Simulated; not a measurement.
# Geometry relaxation, with input and output: GeH3

- system: GeH3, multiplicity 2
- method: UKS PBE0-D4/def2-TZVP

Figures and captions count atoms from 1; the log counts them from 0 in places.

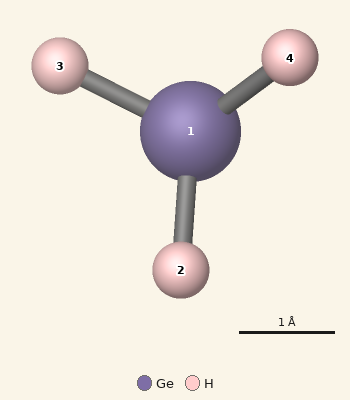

Fig. 1: The structure as given in the input (ball-and-stick view, seen at a tilt; atoms are numbered from 1 in the order of the input). Sticks mark near contacts.

The input:
```yaml
crystal:
  periodic: [false, false, false]
  atoms:
    - {symbol: Ge, position_ang: [0.579152, 0.629926, 1.525291]}
    - {symbol: H, position_ang: [0.948542, 1.251010, 2.888326]}
    - {symbol: H, position_ang: [1.555403, 1.093106, 0.430530]}
    - {symbol: H, position_ang: [0.530959, -0.904636, 1.618888]}
basis:
  gaussian: {orbitals: def2-TZVP}
magnetization: {spin_polarized: true, initial_magnetization: 1}
hamiltonian: {xc: pbe0, dispersion: d4}
relax: {f_tol: 0.005, max_steps: 200}
```

Hardware: 4 threads of Arm Neoverse V2, 23 GiB of memory available, shared host.

Launched with:
```bash
dft run in.yaml --threads 4 --pin off --events-out ev --progress --plain --max-ram 9574MiB
```

Output:
```
Functional definition: PBE0
  name "PBE0"
  cite "Adamo & Barone, J. Chem. Phys. 110, 6158 (1999) doi:10.1063/1.478522"
  cite "Perdew, Burke & Ernzerhof, Phys. Rev. Lett. 77, 3865 (1996) doi:10.1103/PhysRevLett.77.3865"
  parent pbe
  parameter a = 0.25
  parameter kappa = 0.804
  parameter beta = 0.06672455060314922
  exchange = (1 - a)*pbe_x(kappa = kappa, mu = beta*pi^2/3) + a*exact_x
  correlation = pbe_c(beta = beta)
533 factors; their error is unknown
mean field evaluation 1: about -56557.7228 eV, gradient 1.1e1 eV
mean field evaluation 2: about -56557.9102 eV, gradient 9.7e0 eV
mean field evaluation 4: about -56558.0419 eV, gradient 2.3e-1 eV
mean field evaluation 8: about -56558.3149 eV, gradient 5.6e-3 eV
mean field -56558.31485501 eV, -2078.4797343190 hartree, gradient 6.6e-5 eV, S^2 0.752122; 0 other end points of the search recorded, 0 dependent functions left out
the calculation of the forces begins
reference -56558.31487827 eV, -2078.4797351737 hartree; 18, 17 occupied and 48, 49 virtual orbitals, 533 factors
relax step   1: F+E_penalty+E_count = -56558.34197917 eV  Δ(F+E_penalty+E_count) = +0.000e0 eV  max|allowed force component| = 8.028e-2 eV/Å  Δτ_max = 0.0000 Å  (23 SCF iters, accepted)
these checks for a lower state are left out or cut short: starts, cluster_reference, orbital_swaps, neighbouring_geometries, increment
533 factors; their error is unknown
mean field evaluation 16: about -56558.3151 eV, gradient 1.9e-4 eV
mean field -56558.31507468 eV, -2078.4797423916 hartree, gradient 2.1e-5 eV, S^2 0.752140; 0 other end points of the search recorded, 0 dependent functions left out
the calculation of the forces begins
reference -56558.31509795 eV, -2078.4797432467 hartree; 18, 17 occupied and 48, 49 virtual orbitals, 533 factors
relax step   2: F+E_penalty+E_count = -56558.34219462 eV  Δ(F+E_penalty+E_count) = -2.154e-4 eV  max|allowed force component| = 1.351e-2 eV/Å  Δτ_max = 0.0053 Å  (22 SCF iters, accepted)
these checks for a lower state are left out or cut short: starts, cluster_reference, orbital_swaps, neighbouring_geometries, increment
533 factors; their error is unknown
mean field -56558.31508456 eV, -2078.4797427546 hartree, gradient 2.5e-5 eV, S^2 0.752137; 0 other end points of the search recorded, 0 dependent functions left out
the calculation of the forces begins
reference -56558.31510782 eV, -2078.4797436097 hartree; 18, 17 occupied and 48, 49 virtual orbitals, 533 factors
relax step   3: F+E_penalty+E_count = -56558.34220527 eV  Δ(F+E_penalty+E_count) = -1.066e-5 eV  max|allowed force component| = 1.950e-3 eV/Å  Δτ_max = 0.0013 Å  (19 SCF iters, accepted)
533 factors; their error is unknown
mean field evaluation 32: about -56558.3151 eV, gradient 1.6e-2 eV
```

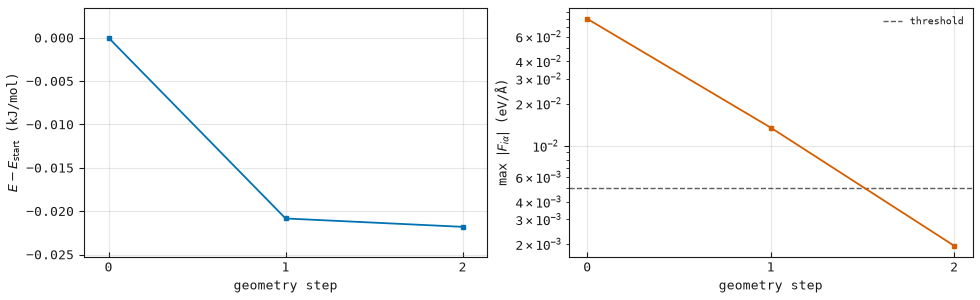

Fig. 2: Progress of the relaxation, step by step (the first geometry is step 0 here and step 1 in the log). After 2 geometry steps the energy has fallen by 0.02 kJ/mol. The largest force component goes from 0.08 to 0.0019 eV/Å. Ge1 moves most after the best rigid fit: 0.005 Å. By element the largest moves are Ge 0.005 Å, H 0.002 Å. (Atoms are counted from 1 in the order of the input.)

```
mean field -56558.31508456 eV, -2078.4797427546 hartree, gradient 2.5e-5 eV, S^2 0.752137; 1 other end points of the search recorded, 0 dependent functions left out
the calculation of the forces begins
reference -56558.31510782 eV, -2078.4797436097 hartree; 18, 17 occupied and 48, 49 virtual orbitals, 533 factors
Total energy: -56558.34222854 eV, -2078.4807402775 hartree
Atom 0 at     0.581949     0.630606     1.528938 Å, force     0.001950    -0.001035    -0.000114 eV/Å
Atom 1 at     0.946871     1.252262     2.888773 Å, force    -0.000478    -0.000064    -0.000506 eV/Å
Atom 2 at     1.554604     1.091709     0.428828 Å, force    -0.001140    -0.000227     0.000774 eV/Å
Atom 3 at     0.530632    -0.905171     1.616496 Å, force    -0.000332     0.001326    -0.000154 eV/Å
Dipole moment:    -0.006775     0.002393    -0.001816 e Å
```

Trajectory as extended XYZ (Å, eV, eV/Å), 3 frames, from step=1 to step=3:
```
4
Properties=species:S:1:pos:R:3:forces:R:3 step=1 energy=-56558.34198
Ge    0.5792    0.6299    1.5253    0.0219   0.0368   0.0803
H     0.9485    1.2510    2.8883   -0.0233  -0.0165  -0.0486
H     1.5554    1.0931    0.4305    0.0047  -0.0019  -0.0203
H     0.5310   -0.9046    1.6189   -0.0034  -0.0184  -0.0114
4
Properties=species:S:1:pos:R:3:forces:R:3 step=2 energy=-56558.34219
Ge    0.5826    0.6304    1.5292    0.0001   0.0050   0.0081
H     0.9466    1.2531    2.8898   -0.0014  -0.0075  -0.0135
H     1.5543    1.0912    0.4283    0.0006   0.0011   0.0027
H     0.5305   -0.9053    1.6157    0.0008   0.0014   0.0027
4
Properties=species:S:1:pos:R:3:forces:R:3 step=3 energy=-56558.34221
Ge    0.5819    0.6306    1.5289    0.0019  -0.0010  -0.0001
H     0.9469    1.2523    2.8888   -0.0005  -0.0001  -0.0005
H     1.5546    1.0917    0.4288   -0.0011  -0.0002   0.0008
H     0.5306   -0.9052    1.6165   -0.0003   0.0013  -0.0002
```

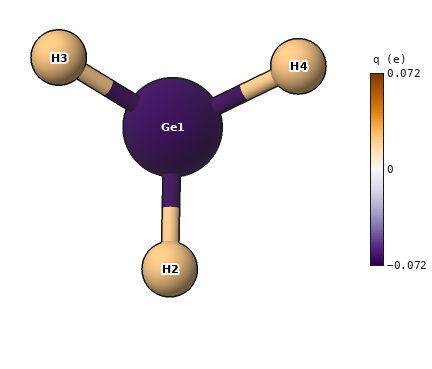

Fig. 3: Mulliken charges, as the colour of each atom (ball-and-stick view, seen on its broad side; atoms are numbered from 1 in the order of the input). By element: Ge −0.07 and H +0.02 e.

Results in brief:

```json
{"quantity": "outcome", "value": "converged"}
{"quantity": "total energy", "value": "−56558.3422 eV"}
{"quantity": "mean-field energy", "value": "−56558.3151 eV"}
{"quantity": "dispersion energy", "value": "−0.0271 eV"}
{"quantity": "⟨S²⟩", "value": "0.752"}
{"quantity": "SCF solution under orbital rotations", "value": "stable"}
{"quantity": "largest force (length of the vector) at the end", "value": "0.002 eV/Å"}
{"quantity": "dipole moment", "value": "0.04 D"}
{"quantity": "wall time", "value": "1.5 s (CPU time 5 s)"}
{"quantity": "peak memory", "value": "0.42 GiB"}
```
